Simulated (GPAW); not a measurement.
# Bands by layer and vacuum level of trilayer MgCl2, part 2 of 2

Wanted: the bands by layer, the work function or ionisation potential, and valence spectra of trilayer MgCl2.

GPAW 26.7.0; DFT, PBEsol, PAW datasets of GPAW, plane waves, scalar-relativistic.

So far, gap on the k-mesh (eV): step 2 (relaxation) 4.96.

## Step 3: Layer-resolved bands, DOS and potential

The main run: bands along the zone's path, each state's share in the top and middle regions, the DOS and the planar potential.

run.py

```python
import json
import numpy as np
from ase import Atoms
from ase.parallel import paropen
from gpaw import GPAW, PW, FermiDirac, Mixer, MixerDif, setup_paths

setup_paths.insert(0, '.')
atoms = Atoms(['Cl', 'Mg', 'Cl', 'Cl', 'Mg', 'Cl', 'Cl', 'Mg', 'Cl'],
              cell=[[3.933483, 0.0, 0.0], [0.0, 3.933483, 0.0], [0.0, 0.0, 28.990613]],
              scaled_positions=[[0.0, 0.5, 0.740561], [0.5, 0.5, 0.695331], [0.5, -0.0, 0.650143], [-0.0, 0.5, 0.545219], [0.5, 0.5, 0.5], [0.5, 0.0, 0.454781], [0.0, 0.5, 0.349857], [0.5, 0.5, 0.304669], [0.5, 0.0, 0.259439]],
              pbc=(True, True, True))
params = dict(mode=PW(420),
              xc='PBEsol',
              kpts={'size': (8, 8, 1), 'gamma': True},
              occupations=FermiDirac(0.02),
              nbands=-15,
              maxiter=200,
              txt='gs.txt',
              mixer=Mixer(0.05, 8, 80))
atoms.calc = calc = GPAW(**params)
atoms.get_potential_energy()
ef = calc.get_fermi_level()
nk, ns = len(calc.get_ibz_k_points()), calc.get_number_of_spins()
out = dict(free=atoms.get_potential_energy(force_consistent=True), ef=ef, nel=calc.get_number_of_electrons(), cell=atoms.cell[:], frac=atoms.get_scaled_positions(wrap=False),
           eig=[[calc.get_eigenvalues(k, s) for k in range(nk)] for s in range(ns)], forces=atoms.get_forces(apply_constraint=False))
out['v'] = calc.get_electrostatic_potential().mean(axis=(0, 1))
out['site_potential'] = calc.get_atomic_electrostatic_potentials()
dos = calc.dos(shift_fermi_level=False)
e = ef + np.arange(-30, 12, 0.05)
out['e'], out['dos'] = e - ef, dos.raw_dos(e, width=0.12)
kpts = [[0.5, 0.5, 0.0], [0.475, 0.475, 0.0], [0.45, 0.45, 0.0], [0.425, 0.425, 0.0], ..., [0.5, 0.464286, 0.0]]  # list cut here
bands = calc.fixed_density(kpts=kpts, symmetry='off', txt='bands.txt', convergence={'bands': -3})
out['band_e'] = [[bands.get_eigenvalues(k, s) for k in range(len(kpts))] for s in range(ns)]
bands.write('bands.gpw', mode='all')
with paropen('out.json', 'w') as f:
    json.dump(out, f, default=lambda a: a.tolist())
```

Started as:

```sh
gpaw-setup -f PBEsol Cl > setup.log
gpaw-setup -f PBEsol Mg > setup.log
OMP_NUM_THREADS=1 mpirun -n 4 gpaw python run.py > run.log
```

What it wrote:

```text
__  _  _
 | _ |_)|_||  |
 |__||  | ||/\| - 26.7.0

units:  Angstrom and eV
cores:  4
OpenMP: True

Versions:

Paths:

Git-hashes:

OMP_NUM_THREADS: 1

Environment variables:
  GPAW_CPUPY:          False
  GPAW_DEBUG:          False
  GPAW_MPI_BACKEND:    cgpaw
  GPAW_MPI_OPTIONS:    None
  GPAW_NO_C_EXTENSION: False
  GPAW_NO_GPU_MPI:     False
  GPAW_TRACE:          False
  GPAW_USE_GPUS:       False

Input parameters:
  mode=PW(ecut=420.0),
  kpts=MonkhorstPack(size=(8, 8, 1), gamma=True),
  maxiter=200,
  mixer=Pulay(name='pulay', nmaxold=8, beta=0.05, weight=80, sigma=0.015, g_ss=None),
  nbands=-15,
  occupations=Occupations(name='fermi-dirac', width=0.02, fixmagmom=False),
  xc=XC(name='PBEsol')

Diagonalizing LCAO Hamiltonian
Converting LCAO to pw mode
   .---------.
  /|         |
 * |         |
 | |         |
 | |         |
 | |         |
 | |         |
 | |         |
 | |         |
[...]
|Cl         |
[...]
| |   Mg    |
[...]
| |  Cl     |
[...]
|Cl         |
[...]
| |   Mg    |
[...]
| |  Cl     |
[...]
|Cl         |
[...]
| |   Mg    |
[...]
| |  Cl     |
[...]
| |         |
 | |         |
 | |         |
 | .---------.
 |/         /
 *---------*

Atoms  # Å, Bohr magnetons
|   | symbol |        x |        y |         z |    initial magnetic moments |
|---|--------|----------|----------|-----------|-----------------------------|
| 0 |     Cl | 0.000000 | 1.966741 | 21.469317 | ( 0.0000,  0.0000,  0.0000) |
| 1 |     Mg | 1.966741 | 1.966741 | 20.158072 | ( 0.0000,  0.0000,  0.0000) |
| 2 |     Cl | 1.966741 | 0.000000 | 18.848044 | ( 0.0000,  0.0000,  0.0000) |
| 3 |     Cl | 0.000000 | 1.966741 | 15.806233 | ( 0.0000,  0.0000,  0.0000) |
| 4 |     Mg | 1.966741 | 1.966741 | 14.495306 | ( 0.0000,  0.0000,  0.0000) |
| 5 |     Cl | 1.966741 | 0.000000 | 13.184380 | ( 0.0000,  0.0000,  0.0000) |
| 6 |     Cl | 0.000000 | 1.966741 | 10.142569 | ( 0.0000,  0.0000,  0.0000) |
| 7 |     Mg | 1.966741 | 1.966741 |  8.832541 | ( 0.0000,  0.0000,  0.0000) |
| 8 |     Cl | 1.966741 | 0.000000 |  7.521296 | ( 0.0000,  0.0000,  0.0000) |

Unit cell  # Å
| periodic |        x |        y |         z |   lengths |    angles |
|----------|----------|----------|-----------|-----------|-----------|
|      yes | 3.933483 | 0.000000 |  0.000000 |  3.933483 | 90.000000 |
|      yes | 0.000000 | 3.933483 |  0.000000 |  3.933483 | 90.000000 |
|      yes | 0.000000 | 0.000000 | 28.990613 | 28.990613 | 90.000000 |

Number of symmetries: 8
Symmetry operations  # r_c * U_cc + t_c -> r_c
|   | kind |            matrix            |
|---|------|------------------------------|
| 0 |  E   |  1, 0, 0,  0, 1, 0,  0, 0, 1 |
| 1 |  σ   |  1, 0, 0,  0,-1, 0,  0, 0, 1 |
| 2 |  C2  |  0, 1, 0,  1, 0, 0,  0, 0,-1 |
| 3 |  S4  |  0, 1, 0, -1, 0, 0,  0, 0,-1 |
| 4 |  S4  |  0,-1, 0,  1, 0, 0,  0, 0,-1 |
| 5 |  C2  |  0,-1, 0, -1, 0, 0,  0, 0,-1 |
| 6 |  σ   | -1, 0, 0,  0, 1, 0,  0, 0, 1 |
| 7 |  C2  | -1, 0, 0,  0,-1, 0,  0, 0, 1 |

BZ-sampling:
  Number of BZ points: 64
  Number of IBZ points: 15

  Monkhorst-Pack size: [8, 8, 1]
  Monkhorst-Pack shift: [0.0625, 0.0625, 0.0]

K-points  # in reciprocal-cell coordinates
|     |                                coordinates |     weight |
|-----|--------------------------------------------|------------|
|   0 | (  0.00000000,   0.00000000,   0.00000000) | 0.01562500 |
|   1 | (  0.12500000,   0.00000000,   0.00000000) | 0.06250000 |
|   2 | (  0.12500000,   0.12500000,   0.00000000) | 0.06250000 |
|   3 | (  0.25000000,   0.00000000,   0.00000000) | 0.06250000 |
|   4 | (  0.25000000,   0.12500000,   0.00000000) | 0.12500000 |
[...]
|    s |        |       6.597 |    0.794 |
    |    p |        |      18.651 |    0.794 |
    |    d |        |       0.000 |    0.794 |

    Using partial waves for Cl as LCAO basis

  Mg:
    name:    Magnesium
    Z:       12.0
    valence: 10
    core:    2
    charge:  0.0  # [|e|]
    compensation charges:
      type: gauss
      rc: 0.33  # [Å]
      lmax: 2
    cutoffs:
      filter: 1.86  # [Å]
      core: 0.54  # [Å]
    projectors
    | kind |    occ | energy [eV] | rcut [Å] |
    |------|--------|-------------|----------|
    |   2s |  2.000 |     -79.588 |    1.090 |
    |   3s |  2.000 |      -4.679 |    1.090 |
    |   2p |  6.000 |     -46.550 |    1.085 |
    |   3p |  0.000 |      -1.306 |    1.085 |
    |    d |        |       0.000 |    1.037 |

    Using partial waves for Mg as LCAO basis

Reference energy: -91529.681130  # eV

eigensolver:
  PPCG
  Converge bands: occupied
  niter=2

density mixing:
  Pulay-Mixer
  Linear mixing parameters: 0.05
  Old densities: 8
  Fourier metric: weight=80, sigma=0.015

occupation numbers:
  Fermi-Dirac:
    width: 0.0200  # eV

poisson solver:
  ecut: 3360.0  # eV

xc functional:
  name: PBEsol with 2 nearest neighbor stencil

Initialization done in: 2.078 s

convergence criteria:
- Maximum [total energy] change in last 3 cyles: 0.0005 eV / valence electron
- Maximum integral of absolute [dens]ity change: 0.0001 electrons / valence electron
- Maximum integral of absolute [eigenst]ate change: 4e-08 eV^2 / valence electron
maximum number of iterations: 200

SCF iterations
|iter     |     time |      energy | eigst |  dens |
|---------|----------|-------------|-------|-------|
|iter:   1|       0s |  -33.667931 | -0.14 |       |
|iter:   2|       1s |  -33.532014 | -1.24 | -1.20 |
|iter:   3|       2s |  -32.851945 | -1.39 | -1.25 |
|iter:   4|       3s |  -32.716076 | -1.50 | -1.46 |
|iter:   5|       4s |  -32.734722 | -2.32 | -1.65 |
|iter:   6|       5s |  -32.742131c| -2.73 | -2.15 |
|iter:   7|       6s |  -32.734688c| -3.23 | -2.37 |
|iter:   8|       7s |  -32.733515c| -3.44 | -2.78 |
|iter:   9|       8s |  -32.733598c| -4.34 | -3.06 |
|iter:  10|       9s |  -32.733551c| -4.74 | -3.22 |
|iter:  11|      10s |  -32.733567c| -4.73 | -3.47 |
|iter:  12|      11s |  -32.733548c| -5.37 | -3.63 |
|iter:  13|      12s |  -32.733548c| -5.55 | -3.88 |
|iter:  14|      13s |  -32.733547c| -6.16 | -4.02c|
|iter:  15|      14s |  -32.733547c| -6.48 | -4.49c|
|iter:  16|      15s |  -32.733546c| -6.77 | -4.69c|
|iter:  17|      16s |  -32.733546c| -7.12 | -4.94c|
|iter:  18|      17s |  -32.733546c| -7.40c| -5.04c|

Converged in 18 steps
SCF loop duration: 17.396 s (0.966 s/step)
Energy contributions relative to reference atoms: (reference = -91529.681130)

Energy contributions:
  Kinetic:          27.013870
  Coulomb:         -26.731047
  Zero:             -0.143746
  External:          0.000000
  Xc:              -32.872623
  Entropy:          -0.000000
  Spinorbit:         0.000000
  ----------------------------
  Free energy:     -32.733546
  Extrapolated:    -32.733546

dipole moment: (-44.194691, -44.194691, 0.000102)  # |e|*Ang

Fermi level: -1.888
Eigenvalues  # (at kpt = [0.000, 0.000, 0.000])
| band index |      eig [eV] | occ [0-2] |
|------------|---------------|-----------|
|          0 |       -77.243 |     2.000 |
|        ... |               |           |
|         28 |        -4.701 |     2.000 |
|         29 |        -4.473 |     2.000 |
|         30 |        -4.185 |     2.000 |
|         31 |        -4.185 |     2.000 |
|         32 |        -4.158 |     2.000 |
[...]
|         42 |         3.658 |     0.000 |
|         43 |         3.890 |     0.000 |
|        ... |               |           |
|         50 |         6.663 |     0.000 |

Gap: 4.963 eV
Transition (v -> c):
  (s=0, k=10, n=35, [0.50, 0.00, 0.00]) -> (s=0, k=0, n=36, [0.00, 0.00, 0.00])
Direct/indirect transitions are different
Direct gap: 5.017 eV
Transition at: (s=0, k=0, n=35, [0.00, 0.00, 0.00])

Forces  # eV/Ang
|        x |       y |        z |
|----------|---------|----------|
|  0.00000 | 0.00000 | -0.00242 |  # Cl   0
|  0.00000 | 0.00000 | -0.00204 |  # Mg   1
|  0.00000 | 0.00000 | -0.00466 |  # Cl   2
|  0.00000 | 0.00000 |  0.00131 |  # Cl   3
|  0.00000 | 0.00000 |  0.00000 |  # Mg   4
| -0.00000 | 0.00000 | -0.00131 |  # Cl   5
| -0.00000 | 0.00000 |  0.00466 |  # Cl   6
|  0.00000 | 0.00000 |  0.00204 |  # Mg   7
|  0.00000 | 0.00000 |  0.00242 |  # Cl   8

Force computation time: 0.186  # s

timing:  # [seconds]
  Total:  128.487  # ━━━━━━━━━━━━━━━━━━━━━━━━━━━━━━━━━━━━━━━━━━━━━━━━━━━━━━━━
  Init:     1.850  # ━
  SCF:     17.396  # ━━━━━━━╸
  Forces:   0.186  #

Max RSS: 471.523  # MiB
```

Run time: 2.2 min. Hardware: 4 MPI ranks of AMD EPYC 9R45, shared host.

This step gave:

```yaml
fermi_energy: -1.888 eV
upper_vacuum_level_less_the_lowest_empty_level_kohn_sham_affinity: 3.085 eV
```

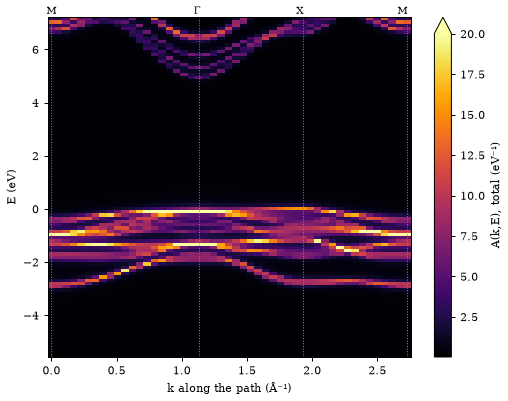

A(k,E), total over k along the path and E. Zero: valence-band maximum.

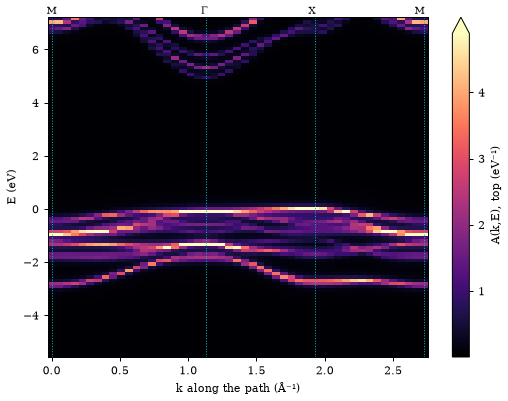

A(k,E), top over k along the path and E. Zero: valence-band maximum.

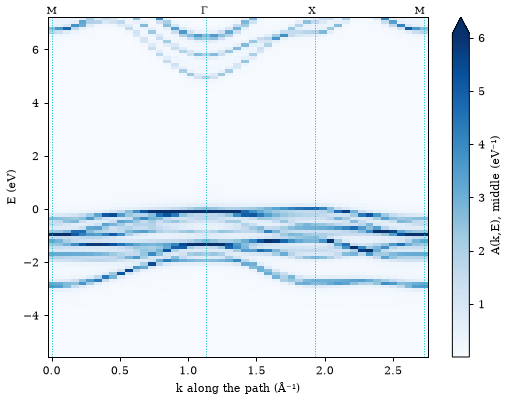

A(k,E), middle over k along the path and E. Zero: valence-band maximum.

Peaks of A(k,E) at the labelled points: for each region the eleven nearest the zero at most, each over 6 % of that point's highest, and the highest may be left out; weight and spread sum the levels within three half widths or 0.3 eV, so near peaks share levels. Peaks of the spectral function, the first 40 of 95 rows:

| point | weight on | E (eV) | A (1/eV) | weight near the peak | rms spread of levels (eV) |
| --- | --- | --- | --- | --- | --- |
| M | total | -2.87 | 10.9 | 3 | 0.055 |
| M | total | -1.87 | 8.44 | 3 | 0.077 |
| M | total | -1.77 | 9.589 | 3 | 0.077 |
| M | total | -1.69 | 8.987 | 3 | 0.077 |
| M | total | -1.37 | 9.958 | 3 | 0.066 |
| M | total | -1.31 | 10.91 | 3 | 0.066 |
| M | total | -1.23 | 10.04 | 7 | 0.181 |
| M | total | -0.93 | 29.98 | 7 | 0.105 |
| M | total | -0.53 | 8.414 | 3 | 0.089 |
| M | total | -0.43 | 8.953 | 3 | 0.089 |
| M | total | -0.33 | 8.24 | 3 | 0.089 |
| M | top | -2.85 | 2.562 | 0.603 | 0.047 |
| M | top | -1.77 | 2.216 | 0.557 | 0.068 |
| M | top | -1.31 | 2.538 | 0.589 | 0.057 |
| M | top | -1.23 | 2.026 | 1.231 | 0.181 |
| M | top | -0.91 | 7.131 | 1.331 | 0.026 |
| M | top | -0.53 | 1.546 | 0.545 | 0.078 |
| M | top | -0.43 | 2.073 | 0.545 | 0.078 |
| M | top | 6.73 | 2.067 | 0.944 | 0.134 |
| M | top | 7.01 | 4.078 | 0.944 | 0.134 |
| M | middle | -2.93 | 3.563 | 0.947 | 0.067 |
| M | middle | -2.79 | 3.201 | 0.947 | 0.067 |
| M | middle | -1.87 | 3.209 | 0.93 | 0.094 |
| M | middle | -1.69 | 3.317 | 0.93 | 0.094 |
| M | middle | -1.39 | 3.569 | 1.401 | 0.189 |
| M | middle | -1.23 | 3.413 | 2.057 | 0.182 |
| M | middle | -0.95 | 7.605 | 1.966 | 0.119 |
| M | middle | -0.53 | 3.034 | 0.921 | 0.108 |
| M | middle | -0.33 | 3.189 | 0.921 | 0.108 |
| M | middle | 6.73 | 5.429 | 0.862 | 0.037 |
| Γ | total | -1.95 | 7.444 | 3 | 0.116 |
| Γ | total | -1.83 | 8.196 | 3 | 0.116 |
| Γ | total | -1.67 | 7.729 | 3 | 0.116 |
| Γ | total | -1.31 | 34.59 | 6 | 0.016 |
| Γ | total | -0.87 | 7.241 | 2 | 0.127 |
| Γ | total | -0.63 | 7.348 | 3 | 0.197 |
| Γ | total | -0.39 | 7.767 | 4 | 0.217 |
| Γ | total | -0.09 | 32.5 | 6 | 0.021 |
| Γ | total | 4.97 | 6.412 | 1 | 0 |
| Γ | total | 5.31 | 6.619 | 1 | 0 |

The planar mean, electrostatic potential oscillates, so the rows of the table below give means over windows of 2.5 Å about each position, cut where the curve ends. Its maxima inside the range that stand out by 2 % of the span (Å: eV): 8.3: 0.958, 9.4: 0.968, 11.7: 7.76, 13.9: 0.943, 15.1: 0.943, 17.3: 7.76, 19.6: 0.968, 20.7: 0.958. Its minima: 7.6: -6.50, 8.8: -1.26, 10.1: -6.48, 13.3: -6.35, 14.5: -1.28, 15.7: -6.35, 18.8: -6.48, 20.2: -1.26, 21.4: -6.50.

From the valence-band maximum. The planar mean, electrostatic potential by z; means over each step:

| z (Å) | planar mean, electrostatic potential (eV) |
| --- | --- |
| 0.0 | 8.05 |
| 2.5 | 8.05 |
| 5.0 | 8.00 |
| 7.5 | 0.710 |
| 10.0 | 0.154 |
| 12.5 | 2.70 |
| 15.0 | -1.23 |
| 17.5 | 5.10 |
| 20.0 | -1.18 |
| 22.5 | 4.09 |
| 25.0 | 8.05 |
| 27.5 | 8.05 |

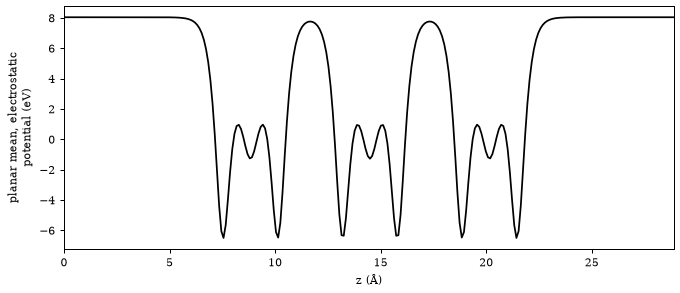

Planar mean, electrostatic potential against z.

The DOS has structure finer than the step of the table below, so its rows give means over 1 eV, whole bins alone (the curve runs from -14.3 to 7.99 eV). Peaks (eV: height): -12.6: 37.7, -2.6: 10.6, -1.3: 22.2, -0.8: 22.4, -0.1: 22.1, 7.0: 8.03.

DOS against E, zero at the valence-band maximum; means over each step:

| E (eV) | DOS (states/eV/cell) |
| --- | --- |
| -13 | 10.7 |
| -12 | 1.33 |
| -11 | 0 |
| -10 | 0 |
| -9 | 0 |
| -8 | 0 |
| -7 | 0 |
| -6 | 0 |
| -5 | 0 |
| -4 | 0 |
| -3 | 3.30 |
| -2 | 8.02 |
| -1 | 15.3 |
| 0 | 9.37 |
| 1 | 0 |
| 2 | 0 |
| 3 | 0 |
| 4 | 0 |
| 5 | 0.230 |
| 6 | 1.50 |
| 7 | 5.59 |

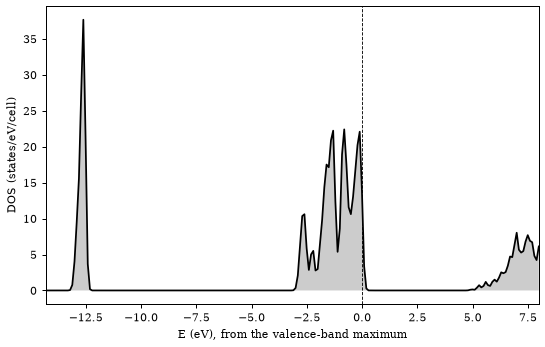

DOS against E.

Electrostatic potential energy averaged over the atom's compensation charge by atom:

| atom | electrostatic potential energy averaged over the atom's compensation charge (eV) |
| --- | --- |
| Cl1 | -192 |
| Mg2 | -58 |
| Cl3 | -192 |
| Cl4 | -192 |
| Mg5 | -58 |
| Cl6 | -192 |
| Cl7 | -192 |
| Mg8 | -58 |
| Cl9 | -192 |

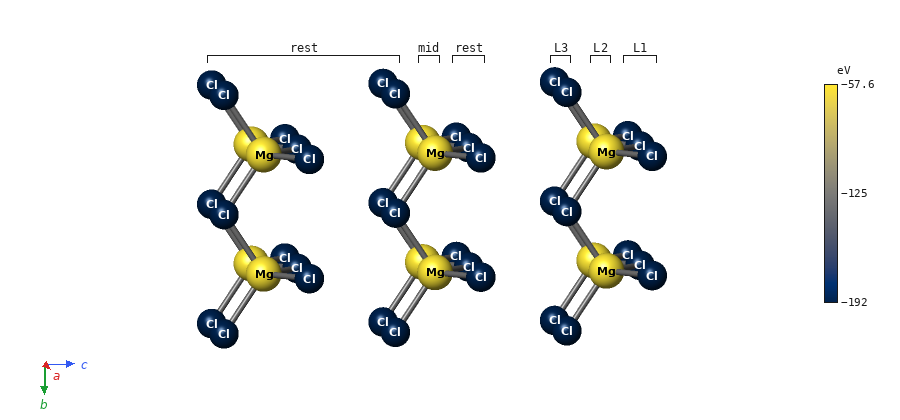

Atoms coloured by electrostatic potential energy averaged over the atom's compensation charge. 2×2×1 cells are drawn. Some periodic images of atoms are drawn too.

States with weight above 0.08 nearest the zero at M of the zone, within the window kept, -2.9 to 7.2 eV (levels that the program groups as degenerate share a row):

| E (eV) | weight, total | weight, top | weight, middle |
| --- | --- | --- | --- |
| -1.68 | 1.00 | 0.13 | 0.47 |
| -1.38 | 1.00 | 0.12 | 0.49 |
| -1.31 | 1.00 | 0.29 | 0.01 |
| -1.22 | 1.00 | 0.18 | 0.44 |
| -0.97 | 2.00 | 0.20 | 0.83 |
| -0.93 | 2.00 | 0.44 | 0.29 |
| -0.90 | 2.00 | 0.69 | 0.41 |
| -0.54 | 1.00 | 0.17 | 0.43 |
| -0.42 | 1.00 | 0.26 | 0.01 |
| -0.32 | 1.00 | 0.11 | 0.48 |

States with weight above 0.08 nearest the zero at Γ of the zone, within the window kept, -2.9 to 7.2 eV (levels that the program groups as degenerate share a row):

| E (eV) | weight, total | weight, top | weight, middle |
| --- | --- | --- | --- |
| -1.68 | 1.00 | 0.22 | 0.33 |
| -1.32 | 2.00 | 0.17 | 1.02 |
| -1.30 | 2.00 | 0.44 | 0.20 |
| -1.28 | 2.00 | 0.54 | 0.67 |
| -0.88 | 1.00 | 0.20 | 0.34 |
| -0.62 | 1.00 | 0.32 | 0.03 |
| -0.39 | 1.00 | 0.15 | 0.39 |
| -0.11 | 2.00 | 0.28 | 0.94 |
| -0.08 | 2.00 | 0.55 | 0.00 |
| -0.05 | 2.00 | 0.27 | 0.93 |

States with weight above 0.08 nearest the zero at X of the zone, within the window kept, -2.9 to 7.2 eV (levels that the program groups as degenerate share a row):

| E (eV) | weight, total | weight, top | weight, middle |
| --- | --- | --- | --- |
| -1.14 | 1.00 | 0.00 | 0.01 |
| -0.92 | 1.00 | 0.11 | 0.38 |
| -0.80 | 1.00 | 0.20 | 0.01 |
| -0.69 | 1.00 | 0.10 | 0.39 |
| -0.62 | 1.00 | 0.18 | 0.37 |
| -0.43 | 1.00 | 0.29 | 0.02 |
| -0.27 | 1.00 | 0.13 | 0.43 |
| -0.01 | 1.00 | 0.04 | 0.53 |
| 0.00 | 1.00 | 0.10 | 0.29 |
| 0.00 | 1.00 | 0.86 | 0.12 |

The largest force component on a free atom is 0.005 eV/Å, so the atoms are at rest for these settings too.

## Step 4: What came out

```json
{
  "ionisation potential": "8.05 eV",
  "electron affinity (Kohn–Sham)": "3.08 eV"
}
```

What this shows: The valence top of trilayer MgCl2 lies 8.05 eV below the vacuum and the lowest empty level 3.08 eV. The gap on the path is indirect, from X to Γ. The structure comes from a computed Materials Project entry, not from a measurement. The in-plane lattice is the parent's, not this functional's own, and band edges are sensitive to such strain. The affinity uses the Kohn–Sham gap, which is too small, so the true affinity is lower and the true ionisation potential usually higher.

[Logs are printed without paths, hosts, clocks, repeated set-up lines and the standing remarks that a program may print on its own settings, such as how far it seeks lower states.]

[Hosts, paths, dates, database ids (printed as entryN), source tags and the programs' standing remarks are cut or masked in the printed files.]

[Maps of the electrostatic potential energy from the unnamed code leave out the sawtooth potential of an applied field or a dipole correction, so their vacuum need not be flat; work functions include it.]
